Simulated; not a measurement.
# Which axis? Three views of RhSi

RhSi, orthorhombic, space group Pnma (No. 62); a = 5.539 Å, b = 3.062 Å and c = 6.366 Å. The picture shows the structure after relaxing cell and atoms with PBEsol.

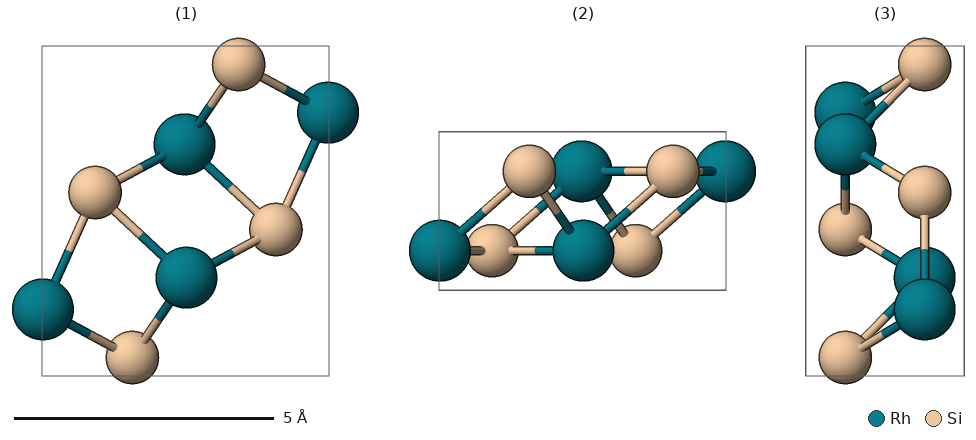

## Read from the plot

1. Panel (1) looks down which axis?
2. Panel (2) looks down which axis?
3. Panel (3) looks down which axis?

## Answers

1. Down b: its outline is spanned by a and c (5.54 by 6.37 Å), which the scale bar confirms.
2. Down c: its outline is spanned by a and b (5.54 by 3.06 Å), which the scale bar confirms.
3. Down a: its outline is spanned by b and c (3.06 by 6.37 Å), which the scale bar confirms.

Run time: 3.5 min on 1 thread of Arm Neoverse V1, shared host (cell relaxation, PBEsol, SiRh, 8 atoms, k-mesh 7×12×6, cutoff 420 eV).
